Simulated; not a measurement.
## Energy of Nb along an even scaling of the cell

System: Nb (1 atom in the cell).
Method: DFT, PBEsol, PAW with the program's default frozen-core files, scalar-relativistic; elastic constants from stresses of strained cells, no spin polarisation.

The 7 runs differ only in the geometry, by an even scaling of the cell at fixed fractional positions. The structure derives from an entry of the Crystallography Open Database.

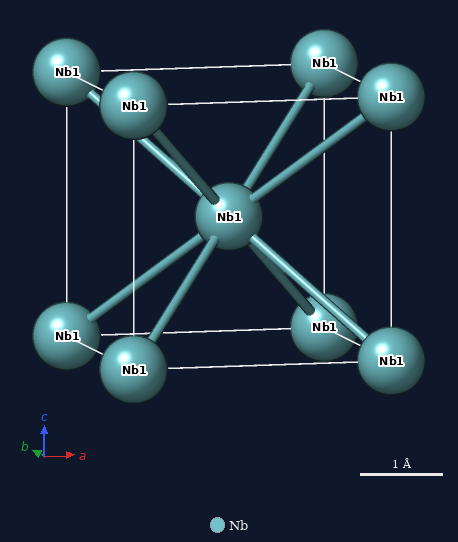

Figure 1. The structure of run 4 (ball-and-stick view of the cell 2 times as large as that of the calculation, set on its symmetry axes, seen slightly off an axis; atoms are numbered from 1 in the order of the input).

### Input of run 4
```yaml
crystal:
  lattice:
    - [-1.62482499148, 1.62482499148, 1.62482499148]
    - [1.62482499148, -1.62482499148, 1.62482499148]
    - [1.62482499148, 1.62482499148, -1.62482499148]
  atoms:
    - { symbol: Nb, position: [0.0, 0.0, 0.0] }
kpoints:
  mp_grid: { grid: [24, 24, 24] }
scf:
  occupations: { method: fermi_dirac, width: 0.1 }
hamiltonian:
  xc: pbesol
  pseudopotentials: { kind: paw }
elastic:
  mode: relaxed_ion
  stencil: two_point
  amplitude: 0.005
```

Command:
```bash
dft run input.yaml --threads 1 --pin off --max-ram 3072MiB --backend cpu --events-out ev --progress --plain --runs-dir out
```

Lattice vectors (Å) and fractional positions of run 4:
```
  -1.624825    1.624825    1.624825
   1.624825   -1.624825    1.624825
   1.624825    1.624825   -1.624825
Nb  0.000000  0.000000  0.000000
```

Run 6 differs from it as follows:
```diff
-    - [-1.62482499148, 1.62482499148, 1.62482499148]
-    - [1.62482499148, -1.62482499148, 1.62482499148]
-    - [1.62482499148, 1.62482499148, -1.62482499148]
+    - [-1.63347648481, 1.63347648481, 1.63347648481]
+    - [1.63347648481, -1.63347648481, 1.63347648481]
+    - [1.63347648481, 1.63347648481, -1.63347648481]
```

### Results, with one run withheld

| run | volume per atom (Å³) | free energy per atom, from the lowest run given (meV) | pressure (GPa) |
| --- | --- | --- | --- |
| 1 | 16.302 | 54.22 | 15.00 |
| 2 | 16.667 | 25.84 | 10.00 |
| 3 | 16.905 | 13.25 | 7.00 |
| 4 | 17.159 | 4.55 | 4.01 |
| 5 | 17.339 | 1.17 | 2.00 |
| 6 | 17.434 | ? | ? |
| 7 | 17.528 | 0.00 | 0.00 |

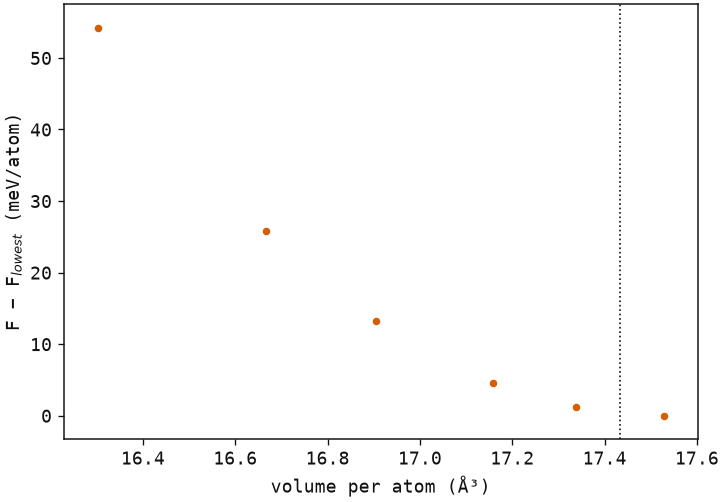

Figure 2. Free energy per atom of the runs given; the dotted line marks run 6.

Fit the runs given and predict run 6.

A cubic polynomial in V^(−2/3) (the Birch–Murnaghan form), fitted to the 6 runs given, misses them by at most 0.01 meV per atom. With x = V^(−2/3) − 0.15140 Å⁻², it reads F = 10.369 + 6459.2 x + 1.0027e+06 x² − 8.8954e+05 x³ (meV per atom). At run 6 it gives 0.29 meV per atom, and the run itself gives 0.29. The slope of the fit gives a pressure −dF/dV of 0.99 GPa there, and the run prints 0.98 GPa. The fit has no minimum inside this range.

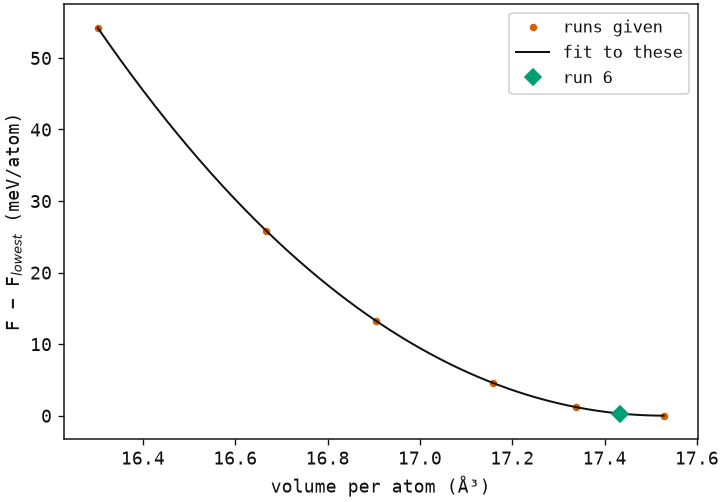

Figure 3. The fit and the withheld run.

### Output, shortened to warnings, some set-up lines, iterations and results (run 6)
```
Basis set: ecut = 420 eV, 321 PW (Γ), exchange–correlation on 40×40×40 points (8 copies of the dense FFT grid, shifted against one another)
Symmetry: 48 space group operations
k-points: 413 of 13824
Initial density: superposition of atomic densities (neutral atoms: chi_scale 0, normalization atom), corrected by the library's trained network
[...]
SCF iter   1: F=—  HF=-4495.478769 eV  |F-HF|=—  |Δ(HF+E_count)|=         —  Δρ=6.01e-3  dr2=5.16e-3  ethr=1.77e-3  ⟨swp⟩=5.0  Hψ=26343  notcnv=0
SCF iter   2: F=—  HF=-4495.476967 eV  |F-HF|=—  |Δ(HF+E_count)|=   1.80e-3  Δρ=1.98e-3  dr2=2.44e-4  ethr=3.97e-5  ⟨swp⟩=2.2  Hψ=9676  notcnv=0
SCF iter   3: F=—  HF=-4495.476927 eV  |F-HF|=—  |Δ(HF+E_count)|=   4.01e-5  Δρ=7.03e-4  dr2=2.89e-5  ethr=1.88e-6  ⟨swp⟩=1.0  Hψ=4529  notcnv=0
SCF iter   4: F=—  HF=-4495.476924 eV  |F-HF|=—  |Δ(HF+E_count)|=   2.67e-6  Δρ=3.28e-5  dr2=7.27e-8  ethr=2.22e-7  ⟨swp⟩=1.0  Hψ=4550  notcnv=0
SCF iter   5: F=—  HF=-4495.476924 eV  |F-HF|=—  |Δ(HF+E_count)|=   3.20e-7  Δρ=4.63e-6  dr2=1.30e-9  ethr=5.60e-10  ⟨swp⟩=2.1  Hψ=7216  notcnv=0
[... 26 lines ...]
SCF iter   2: F=—  HF=-4495.476904 eV  |F-HF|=—  |Δ(HF+E_count)|=   3.36e-7  Δρ=5.50e-6  dr2=2.56e-9  ethr=1.59e-10  ⟨swp⟩=2.1  Hψ=26904  notcnv=0  defer=11
SCF iter   3: F=—  HF=-4495.476904 eV  |F-HF|=—  |Δ(HF+E_count)|=  1.86e-10  Δρ=1.14e-6  dr2=1.18e-10  ethr=1.97e-11  ⟨swp⟩=1.0  Hψ=21560  notcnv=0  defer=11
SCF iter   4: F=—  HF=-4495.476904 eV  |F-HF|=—  |Δ(HF+E_count)|=  4.55e-12  Δρ=1.94e-7  dr2=1.97e-12  ethr=9.07e-13 (applied; sched 1.00e-12)  ⟨swp⟩=2.8  Hψ=33160  notcnv=0  …
SCF iter   5: F=-4495.476904 eV  HF=-4495.476904 eV  |F-HF|=9.09e-13  |Δ(HF+E_count)|=  9.09e-13  Δρ=3.21e-8  dr2=4.23e-14  ethr=1.00e-12  ⟨swp⟩=4.0  Hψ=68824  notcnv=0
SCF 5 converged in 5 iterations: F = -4495.476904 eV  dr2 = 4.23e-14
SCF converged after 7 iterations
Free energy (F): -4495.476924 eV
Harris-Foulkes:  -4495.476924 eV  (|F-HF|=9.09e-13)
Internal energy: -4495.430476 eV  (E = F + TS)
E sigma→0 (E₀):  -4495.453700 eV
Entropy (-TS):   -0.046448 eV (-46.448 meV/atom)
Fermi energy:    18.339984 eV
--- Per-component energies (eV) ---
  E_band       = -59.515947
  E_kinetic    = 396.342784
  E_local      = -675.615493  (includes V_loc(G=0)·N_el)
  E_nonlocal   = 121.871825
  E_hartree    = 210.059958
  E_xc         = -174.937759
  E_vxc        = -213.113970  (∫ρ·V_xc dr)
  E_paw        = -3017.915351  (= ΣΔE_a)
  E_vpaw       = -109.121015  (= ΣTr[D̂ρ^β])
  E_aug_tail   = 0.000006  (compensation charges beyond the density's cutoff)
  E_ewald      = -1355.425157
  E_core_change = 0.188709  (= ΣΔE_core)
  E_smearing   = -0.046448  (= −TS)
  E_closure    = 0.000000  (closes the sum)
  Σ components = -4495.476924   (vs F -4495.476924, Δ=0.00e0)
--- Forces (eV/Å), atoms counted from 1 ---
  atom   1  Nb    -0.00000000    -0.00000000    -0.00000000
  max |Σ_I F_I| component: 2.88e-32 eV/Å
--- Stress (GPa, compression-positive) ---
        0.983141      -0.000000       0.000000
       -0.000000       0.983141       0.000000
        0.000000       0.000000       0.983141
  P = ⅓ Tr σ = 0.9831 GPa (9.831 kbar)
--- Elastic constants: 2 strain directions × 2 members + reference (group order 48) ---
  dense FFT box of the reference and of every strained cell: 20×20×20
  strains applied: 11, 23; error gains: componentwise 1.00 (the most a stress slope's error grows in a printed constant), spectral 1.73 (1 for all six strains in a standard setting)
  C = ∂σ_k/∂η_j (tension-positive GPa; Voigt order 11 22 33 23 13 12):
       267.773    142.638    142.638      0.000      0.000      0.000
       142.638    267.773    142.638      0.000     -0.000     -0.000
       142.638    142.638    267.773     -0.000     -0.000     -0.000
         0.000     -0.000      0.000     14.495     -0.000      0.000
        -0.000      0.000     -0.000      0.000     14.495      0.000
        -0.000      0.000      0.000      0.000      0.000     14.495
  reference stress σ⁰ (GPa):     -0.983     -0.983     -0.983     -0.000     -0.000      0.000
  C* (energy form; C + prestress term) asymmetry max|C*_kj − C*_jk| = 5.684e-14 GPa — a small one proves nothing (zero by symmetry where the batch's group is 432, −43m or m−3m); a large one is finite-difference/SCF noise where every solve meets its electron count
  moduli (Voigt/Reuss/Hill, GPa): K = 184.35/184.35/184.35   G = 33.72/20.93/27.33   E = 78.12   ν = 0.429
  mechanically stable: yes (min eigenvalue of sym C = 14.50 GPa)
[...]
```

Time and hardware: 7 timed runs behind this (PBEsol elastic-constant) took 62 to 67 s of wall time each (median 64 s), on one thread of Arm Neoverse V2. The hosts were shared with other jobs. The program was a development build.
